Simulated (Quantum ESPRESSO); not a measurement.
# CaF2 (Fluorite): potentials for phonons

Wanted: the same phonon run on CaF2 (Fluorite) at several levels.

Method: DFT LDA, scalar-relativistic, plane waves, PseudoDojo norm-conserving pseudopotentials, in Quantum ESPRESSO 7.5.

**Measured values to reproduce.**

“Microwave characterisation of CaF2 at cryogenic temperatures using a dielectric resonator technique” (2012, arxiv:1209.0110) reports for CaF2, fluorite, by TE011 dielectric resonator (Bridgman-grown crystal machined into a cylinder, 81 K): static dielectric constant (real relative permittivity at 29.25 GHz, 81 K) 6.505 ± 0.026 [Microwave value at 29.25 GHz; uncertainty dominated by sample dimensions].

This is a report of a sequence of runs, with most program output left out.

## (1) The starting structure

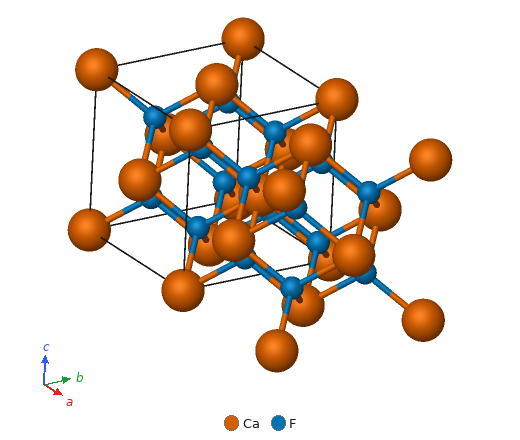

The cell as given, from a free direction (calcium orange, fluorine blue). 2×1×1 cells are drawn. This picture shows the conventional cell, with its axes. Some periodic images of atoms are drawn too.

## (2) A probe with smearing

Before anything dear is run, a loose run with smearing shows whether this is a metal and how far the cell is from rest.

probe.in

```
 &control
    calculation='scf',
    prefix='x',
    outdir='./tmp',
    pseudo_dir='./pseudo',
    tprnfor=.true.,
    tstress=.true.,
    verbosity='high',
 /
 &system
    ibrav=0,
    nat=3,
    ntyp=2,
    ecutwfc=84.0,
    occupations='smearing',
    smearing='gaussian',
    degauss=0.01,
 /
 &electrons
    conv_thr=1.0d-07,
    mixing_beta=0.7,
    electron_maxstep=100,
 /
ATOMIC_SPECIES
 Ca     40.0780  Ca.upf
 F      18.9984  F.upf
CELL_PARAMETERS angstrom
     0.000000000    2.731000000    2.731000000
     2.731000000    0.000000000    2.731000000
     2.731000000    2.731000000    0.000000000
ATOMIC_POSITIONS crystal
 Ca     0.000000000   0.000000000   0.000000000
 F      0.250000000   0.250000000   0.250000000
 F      0.750000000   0.750000000   0.750000000
K_POINTS automatic
 6 6 6 0 0 0
```

The run is started by

```
> OMP_NUM_THREADS=1 mpirun -n 4 pw.x -nk 4 -in probe.in > probe.out
```

It took 3.2 s on 4 MPI ranks of Intel Xeon 6975P-C (Granite Rapids), shared host.

This step gave:

| Quantity | Value |
| --- | --- |
| volume per atom | 13.58 Å³ |
| pressure | -6.752 GPa |
| gap on the k-mesh | 6.947 eV |

A gap of 6.9 eV opens on this mesh, so the crystal is taken as an insulator; the start stands at -6.8 GPa.

## (3) Relaxation

The relaxation runs at a cutoff a fifth above that of the response, since stress converges more slowly with the basis than frequencies do. Forces and stress are brought to rest with tight thresholds.

relax.in

```
 &control
    calculation='vc-relax',
    prefix='x',
    outdir='./tmp',
    pseudo_dir='./pseudo',
    tprnfor=.true.,
    tstress=.true.,
    forc_conv_thr=2.0d-05,
    etot_conv_thr=1.0d-07,
    nstep=40,
 /
 &system
    ibrav=0,
    nat=3,
    ntyp=2,
    ecutwfc=101,
    occupations='fixed',
    nbnd=14,
 /
 &electrons
    conv_thr=1.0d-11,
    mixing_beta=0.7,
    electron_maxstep=100,
 /
 &ions
 /
 &cell
    press_conv_thr=0.2,
 /
ATOMIC_SPECIES
 Ca     40.0780  Ca.upf
 F      18.9984  F.upf
CELL_PARAMETERS angstrom
     0.000000000    2.731000000    2.731000000
     2.731000000    0.000000000    2.731000000
     2.731000000    2.731000000    0.000000000
ATOMIC_POSITIONS crystal
 Ca     0.000000000   0.000000000   0.000000000
 F      0.250000000   0.250000000   0.250000000
 F      0.750000000   0.750000000   0.750000000
K_POINTS automatic
 6 6 6 0 0 0
```

The run is started by

```
> OMP_NUM_THREADS=1 mpirun -n 4 pw.x -nk 4 -in relax.in > relax.out
```

Wall time 18 s (4 MPI ranks).

Step by step:

```csv
step,energy less that of the first step (eV),largest force (eV/Å),pressure (GPa),volume (Å³)
1,0.0000,0.0000,-6.70,40.74
2,-0.0467,0.0000,-4.09,39.36
3,-0.0689,0.0000,0.72,37.39
4,-0.0695,0.0000,-0.06,37.67
5,-0.0695,0.0000,0.00,37.65
6,-0.0695,0.0000,0.00,37.65
7,-0.0693,0.0000,-0.01,37.65
```

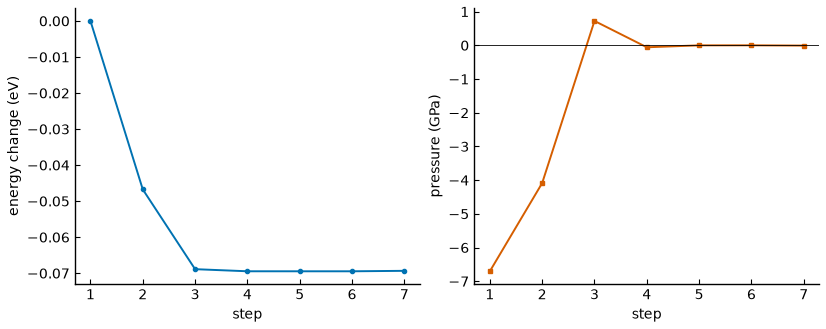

Energy and pressure along the relaxation.

```csv
"conventional cell, symmetrised",before,after,change
a (Å),5.462,5.320,-2.6 %
b (Å),5.462,5.320,-2.6 %
c (Å),5.462,5.320,-2.6 %
volume (Å³/atom),13.58,12.55,-7.6 %
```

Final coordinates:

```cif
data_structure
_symmetry_space_group_name_H-M 'P 1'
_symmetry_Int_Tables_number 1
_cell_length_a 3.7621
_cell_length_b 3.7621
_cell_length_c 3.7621
_cell_angle_alpha 60.000
_cell_angle_beta 60.000
_cell_angle_gamma 60.000
_cell_volume 37.65
loop_
_atom_site_label
_atom_site_type_symbol
_atom_site_fract_x
_atom_site_fract_y
_atom_site_fract_z
_atom_site_occupancy
Ca1 Ca 0.00000 0.00000 0.00000 1
F2 F 0.25000 0.25000 0.25000 1
F3 F 0.75000 0.75000 0.75000 1
```

The last row of the table of steps is pw.x's closing run on a basis chosen anew for the final cell, so its energy can jump.

Numbers from this step:

```
volume per atom   : 12.55 Å³
pressure          : -0.008 GPa
gap on the k-mesh : 7.427 eV
```

The volume changes by -7.6 % from the cell with which this run began.

## (4) Ground state

Perturbation theory inherits every error of the wavefunctions, so the threshold is set near the limit of the arithmetic. With a gap, occupations are fixed, which also allows the response to an electric field.

scf.in

```
 &control
    calculation='scf',
    prefix='x',
    outdir='./tmp',
    pseudo_dir='./pseudo',
    tprnfor=.true.,
    tstress=.true.,
 /
 &system
    ibrav=0,
    nat=3,
    ntyp=2,
    ecutwfc=84.0,
    occupations='fixed',
    nbnd=14,
 /
 &electrons
    conv_thr=1.0d-12,
    mixing_beta=0.7,
    electron_maxstep=100,
 /
ATOMIC_SPECIES
 Ca     40.0780  Ca.upf
 F      18.9984  F.upf
CELL_PARAMETERS angstrom
     0.000000000    2.660210957    2.660210957
     2.660210957    0.000000000    2.660210957
     2.660210957    2.660210957    0.000000000
ATOMIC_POSITIONS crystal
 Ca     0.000000000   0.000000000   0.000000000
 F      0.250000000   0.250000000   0.250000000
 F      0.750000000   0.750000000   0.750000000
K_POINTS automatic
 6 6 6 0 0 0
```

The run is started by

```
> OMP_NUM_THREADS=1 mpirun -n 4 pw.x -nk 4 -in scf.in > scf.out
```

Wall time 5.4 s (4 MPI ranks).

This step gave:

```
pressure : -0.01100 GPa
```

The cell stands at -0.011 GPa, close enough for phonons.

## (5) Zone-centre response

At q = 0 one unit cell holds all displacements; symmetry groups them into irreducible representations that are solved one by one. The response to a field gives ε∞ and the Born charges, which polar modes need.

ph.in

```
phonons
 &inputph
    prefix='x',
    outdir='./tmp',
    fildyn='g.dyn',
    tr2_ph=1.0d-18,
    epsil=.true.,
 /
0.000000000000 0.000000000000 0.000000000000
```

The run is started by

```
> OMP_NUM_THREADS=1 mpirun -n 4 ph.x -nk 4 -in ph.in > ph.out
```

Elapsed: 69 s, on 4 MPI ranks.

This step gave:

- miss of the charge sum rule: 8.70e-4 e
- largest acoustic frequency at the zone centre before the sum rule: -2.61 cm⁻¹
- highest optical zone-centre mode (no LO-TO term): 339.6 cm⁻¹
- lowest optical zone-centre mode: 278.8 cm⁻¹
- mean high-frequency dielectric constant: 2.364
- largest Born charge in size (third of the trace): 2.382 e

Born charge (rows field, columns displacement), before the sum rule (e), principal values of the symmetric part by kind of site:

```csv
atom,atoms with these values,low,middle,high,mean
Ca1,1,2.38,2.38,2.38,2.38
F2,2,-1.19,-1.19,-1.19,-1.19
```

In full for Ca1:

```
2.38 0.00 0.00
0.00 2.38 0.00
0.00 0.00 2.38
```

High-frequency dielectric tensor:

```
2.36 0.00 0.00
0.00 2.36 0.00
0.00 0.00 2.36
```

The acoustic modes at Γ come out as far as 2.6 cm⁻¹ from zero, where they should vanish, a small numerical error; the Born charges miss their sum rule by 8.7e-4 e, which is good.

## (6) Zone-centre analysis

A rigid shift of the crystal must cost nothing, but grids and finite bases break this; the acoustic sum rule is imposed before the matrix is diagonalised again. With Born charges the intensities follow, and the static dielectric tensor.

dynmat.in

```
 &input
    fildyn='g.dyn',
    asr='simple',
    fileig='dynmat.eig',
    lperm=.true.,
 /
```

The run is started by

```
> dynmat.x -in dynmat.in > dynmat.out
```

Wall time 0.67 s (1 thread).

Numbers from this step:

```yaml
mean_static_dielectric_constant: 7.253
```

Unit eigenvectors of the mass-weighted matrix after the sum rule; no LO-TO term. Modes at Γ, with each element's share of the kinetic energy:

```csv
mode,frequency (cm⁻¹),symmetry,Ca %,F %
1,0.0,acoustic,51,49
2,0.0,acoustic,51,49
3,0.0,acoustic,51,49
4,278.8,T1u,49,51
5,278.8,T1u,49,51
6,278.8,T1u,49,51
7,339.6,T2g,0,100
8,339.6,T2g,0,100
9,339.6,T2g,0,100
```

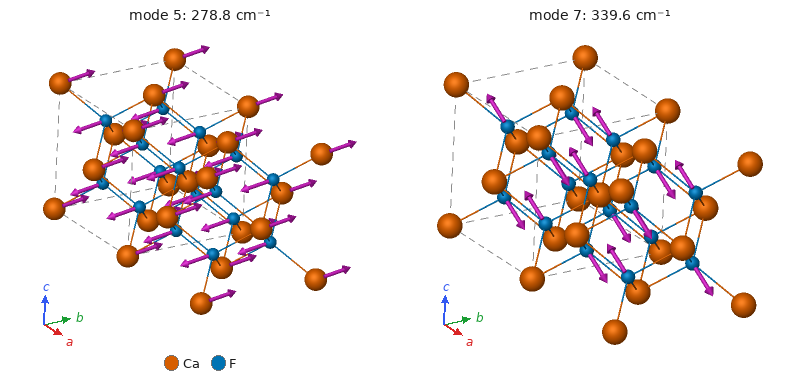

Displacement patterns of modes 5 and 7 at Γ; arrows are exaggerated. 2×1×1 conventional cells are drawn. Some periodic images of atoms are drawn too.

Degenerate modes summed, no LO-TO term. Lines of the infrared spectrum (strongest = 100):

```csv
position (cm⁻¹),lines merged,label,"IR intensity, relative"
279,3,T1u,100
340,3,T2g,0.0
```

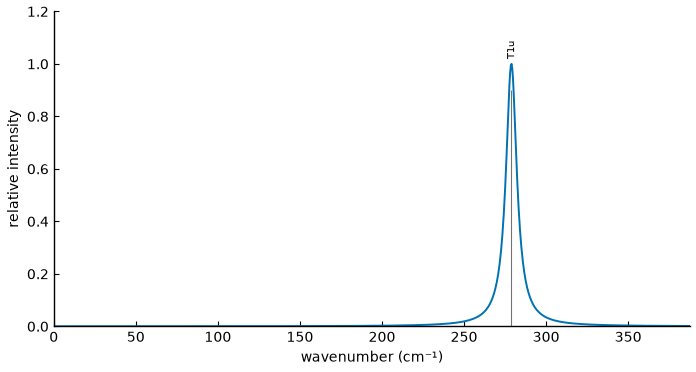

The infrared spectrum, broadened with Lorentzians of width 8 cm⁻¹; bars mark the lines.

Static dielectric tensor (ions relaxed, fixed cell):

```
7.25 0.00 0.00
0.00 7.25 0.00
0.00 0.00 7.25
```

The rule moves no optical mode by more than 0.1 cm⁻¹.

## (7) Modes along a direction of q (1 0 0)

A longitudinal polar mode sets up a macroscopic field that stiffens it; the term hangs on the direction from which q goes to zero.

dynmat.in

```
 &input
    fildyn='g.dyn',
    asr='simple',
    fileig='dynmat.eig',
    q(1)=1.0,
    q(2)=0.0,
    q(3)=0.0,
 /
```

The run is started by

```
> dynmat.x -in dynmat.in > dynmat.out
```

The job ended after 0.63 s (1 thread).

This step gave:

| Quantity | Value |
| --- | --- |
| highest mode moved by the LO-TO term | 488.4 cm⁻¹ |

Zone-centre frequencies as printed; negative means imaginary. Modes:

```csv
mode,frequency (cm⁻¹)
1,0
2,0
3,0
4,278.8
5,278.8
6,339.6
7,339.6
8,339.6
9,488.4
```

The field moves one mode, from 279 to 488 cm⁻¹; the others stay.

## (8) Relaxation, LDA, GBRV ultrasoft

Each level has its own equilibrium cell, and frequencies belong to that cell.

The potential files change with the level, under the same file names as before.

This step: DFT LDA, scalar-relativistic, plane waves, GBRV ultrasoft pseudopotentials (Quantum ESPRESSO 7.5).

Changes to relax.in since step 3:

```diff
@@ -15,3 +15,4 @@
     ntyp=2,
-    ecutwfc=101,
+    ecutwfc=54,
+    ecutrho=324.0,
     occupations='fixed',
@@ -33,5 +34,5 @@
 CELL_PARAMETERS angstrom
-     0.000000000    2.731000000    2.731000000
-     2.731000000    0.000000000    2.731000000
-     2.731000000    2.731000000    0.000000000
+     0.000000000    2.660210957    2.660210957
+     2.660210957    0.000000000    2.660210957
+     2.660210957    2.660210957    0.000000000
 ATOMIC_POSITIONS crystal
```

The run is started by

```
> OMP_NUM_THREADS=1 mpirun -n 4 pw.x -nk 4 -in relax.in > relax.out
```

It took 7 s on 4 MPI ranks; 27 s of CPU time.

The steps of the relaxation:

```csv
step,energy less that of the first step (eV),largest force (eV/Å),pressure (GPa),volume (Å³)
1,0.0000,0.0000,0.32,37.65
2,-0.0001,0.0000,0.15,37.71
3,-0.0002,0.0000,0.00,37.77
4,-0.0002,0.0000,0.00,37.77
5,-0.0002,0.0000,0.00,37.77
```

```csv
"conventional cell, symmetrised",before,after,change
a (Å),5.320,5.326,+0.1 %
b (Å),5.320,5.326,+0.1 %
c (Å),5.320,5.326,+0.1 %
volume (Å³/atom),12.55,12.59,+0.3 %
```

Final coordinates:

```cif
data_structure
_symmetry_space_group_name_H-M 'P 1'
_symmetry_Int_Tables_number 1
_cell_length_a 3.7661
_cell_length_b 3.7661
_cell_length_c 3.7661
_cell_angle_alpha 60.000
_cell_angle_beta 60.000
_cell_angle_gamma 60.000
_cell_volume 37.77
loop_
_atom_site_label
_atom_site_type_symbol
_atom_site_fract_x
_atom_site_fract_y
_atom_site_fract_z
_atom_site_occupancy
Ca1 Ca 0.00000 0.00000 0.00000 1
F2 F 0.25000 0.25000 0.25000 1
F3 F 0.75000 0.75000 0.75000 1
```

Read from the output:

| Quantity | Value |
| --- | --- |
| volume per atom | 12.59 Å³ |
| pressure | 0.001 GPa |
| gap on the k-mesh | 7.356 eV |

The volume changes by +0.3 % from the cell with which this run began.

## (9) Self-consistent run for the response, LDA, GBRV ultrasoft

Changes to scf.in since step 4:

```diff
@@ -12,3 +12,4 @@
     ntyp=2,
-    ecutwfc=84.0,
+    ecutwfc=45.0,
+    ecutrho=270.0,
     occupations='fixed',
@@ -25,5 +26,5 @@
 CELL_PARAMETERS angstrom
-     0.000000000    2.660210957    2.660210957
-     2.660210957    0.000000000    2.660210957
-     2.660210957    2.660210957    0.000000000
+     0.000000000    2.663000697    2.663000697
+     2.663000697    0.000000000    2.663000697
+     2.663000697    2.663000697    0.000000000
 ATOMIC_POSITIONS crystal
```

The run is started by

```
> OMP_NUM_THREADS=1 mpirun -n 4 pw.x -nk 4 -in scf.in > scf.out
```

It took 2.6 s on 4 MPI ranks; 9.3 s of CPU time.

Read from the output:

- pressure: -0.005 GPa

## (10) Linear response at Γ, LDA, GBRV ultrasoft

It starts from a fresh copy of the ground state of step 9.

ph.in is that of step 5.

The run is started by

```
> OMP_NUM_THREADS=1 mpirun -n 4 ph.x -nk 4 -in ph.in > ph.out
```

Elapsed: 24 s, on 4 MPI ranks; 95 s of CPU time.

Read from the output:

| Item | Value |
| --- | --- |
| miss of the charge sum rule | 0.002760 e |
| largest acoustic frequency at the zone centre before the sum rule | -10.87 cm⁻¹ |
| highest optical zone-centre mode (no LO-TO term) | 338.9 cm⁻¹ |
| lowest optical zone-centre mode | 278.5 cm⁻¹ |
| mean high-frequency dielectric constant | 2.362 |
| largest Born charge in size (third of the trace) | 2.378 e |

Born charge (rows field, columns displacement), before the sum rule (e), principal values of the symmetric part by kind of site:

```csv
atom,atoms with these values,low,middle,high,mean
Ca1,1,2.38,2.38,2.38,2.38
F2,2,-1.19,-1.19,-1.19,-1.19
```

In full for F2:

```
-1.19  0.00  0.00
 0.00 -1.19  0.00
 0.00  0.00 -1.19
```

The acoustic modes at Γ come out as far as 10.9 cm⁻¹ from zero, where they should vanish, a sizeable error of basis and grid; the Born charges miss their sum rule by 0.0028 e, which is good.

## (11) Modes with the sum rule, LDA, GBRV ultrasoft

dynmat.in

```
 &input
    fildyn='g.dyn',
    asr='simple',
    fileig='dynmat.eig',
    lperm=.true.,
 /
```

The run is started by

```
> dynmat.x -in dynmat.in > dynmat.out
```

Elapsed: 0.62 s, on 1 thread.

Read from the output:

```yaml
highest_optical_zone_centre_mode_no_lo_to_term: 339.1 cm⁻¹
lowest_optical_zone_centre_mode: 278.7 cm⁻¹
mean_static_dielectric_constant: 7.220
```

Unit eigenvectors of the mass-weighted matrix after the sum rule; no LO-TO term. The modes at Γ (shares of kinetic energy by element, %):

```csv
mode,frequency (cm⁻¹),symmetry,Ca %,F %
1,0.0,acoustic,51,49
2,0.0,acoustic,51,49
3,0.0,acoustic,51,49
4,278.7,T1u,49,51
5,278.7,T1u,49,51
6,278.7,T1u,49,51
7,339.1,T2g,0,100
8,339.1,T2g,0,100
9,339.1,T2g,0,100
```

With LDA and GBRV ultrasoft the highest optical mode lies at 339 cm⁻¹, -0.1 % from the first level, in a cell 0.3 % larger.

## (12) The LO-TO splitting (0 0 1)

dynmat.in

```
 &input
    fildyn='g.dyn',
    asr='simple',
    fileig='dynmat.eig',
    q(1)=0.0,
    q(2)=0.0,
    q(3)=1.0,
 /
```

The run is started by

```
> dynmat.x -in dynmat.in > dynmat.out
```

The job ended after 0.63 s (1 thread).

This step gave:

```
highest mode moved by the LO-TO term : 487.3 cm⁻¹
```

Zone-centre frequencies as printed; negative means imaginary. Modes:

```csv
mode,frequency (cm⁻¹)
1,0
2,0
3,0
4,278.7
5,278.7
6,339.1
7,339.1
8,339.1
9,487.3
```

The field moves one mode, from 279 to 487 cm⁻¹; the others stay.

## (13) The ladder

Simple sum rule. Levels:

```csv
functional,potentials,ecutwfc (Ry),k mesh,volume (Å³/atom),pressure (GPa),gap (eV),optical mode 1 (cm⁻¹),optical mode 2 (cm⁻¹),optical mode 3 (cm⁻¹),optical mode 4 (cm⁻¹),optical mode 5 (cm⁻¹),optical mode 6 (cm⁻¹),mean ε∞,CPU time (s)
LDA,PseudoDojo norm-conserving,84,6x6x6,12.55,-0.01,7.427,278.8,278.8,278.8,339.6,339.6,339.6,2.364,290.4
LDA,GBRV ultrasoft,45,6x6x6,12.59,-0.01,7.356,278.7,278.7,278.7,339.1,339.1,339.1,2.362,104.5
```

## (14) Summary of results

```json
{
 "space group after relaxation": "Fm-3m",
 "volume per atom": "12.6 Å³",
 "gap on the k-mesh": "7.43 eV",
 "highest optical zone-centre mode (no LO-TO term)": "339.6 cm⁻¹",
 "lowest optical zone-centre mode": "278.8 cm⁻¹",
 "highest mode moved by the LO-TO term": "488.4 cm⁻¹",
 "mean high-frequency dielectric constant": "2.36",
 "largest Born charge in size (third of the trace)": "2.38 e",
 "mean static dielectric constant": "7.25",
 "imaginary optical modes at the zone centre, first level (no q mesh in this session)": "none",
 "highest listed optical mode, LDA with PseudoDojo NC": "339.6 cm⁻¹",
 "highest listed optical mode, LDA with GBRV ultrasoft": "339.1 cm⁻¹"
}
```

**Reading.** Counted from their means, the levels span 0.3 % in volume and 0.1 % in the highest listed mode, with one functional throughout. Left out of this account: PBE with PseudoDojo NC, since it is gradient-corrected and no frozen-mode check or second program bears its response out. What is said of the levels holds for those shown. At the LDA level the optical modes of CaF2 (Fluorite) at the zone centre (no LO-TO term) run from 279 to 340 cm⁻¹. Along the directions run, the highest mode that the macroscopic field moves lies at 488 cm⁻¹. Lattice motion raises the mean dielectric constant from 2.364 to 7.253. The Born charge of Ca is 2.382 e against a formal charge of +2, somewhat above it. Of the 6 optical modes, 3 are infrared active alone and 3 are Raman active alone; inversion symmetry keeps the two sets apart. These are harmonic frequencies at zero temperature: anharmonic shifts and linewidths and thermal expansion are left out. The LDA runs differ in the fit of the correlation energy, Perdew-Zunger in some and Perdew-Wang in others.

Computed beside measured:

| quantity | measured | LDA PseudoDojo norm-conserving, Quantum ESPRESSO | LDA GBRV ultrasoft, Quantum ESPRESSO |
| --- | --- | --- | --- |
| static dielectric constant (mean of the tensor) | 6.505 | 7.25 (+11.5 %) | 7.22 (+11.0 %) |

Measured values from arxiv:1209.0110 (2012).

How well it matches: The static dielectric constant is off by +11.5 % at LDA PseudoDojo norm-conserving, Quantum ESPRESSO: fair agreement. The grades are ours: good and fair within 10 and 25 % for the static dielectric constant. For static dielectric constant the calculation has a static lattice, without zero-point motion or thermal expansion (measured at up to 81 K).

[Host names and launcher messages were left out of these logs when they were recorded.]

[Logs are printed without paths, hosts, clocks, repeated set-up lines and the standing remarks that a program may print on its own settings, such as how far it seeks lower states.]

[Hosts, paths, dates, database ids (printed as entryN), source tags and the programs' standing remarks are cut or masked in the printed files.]
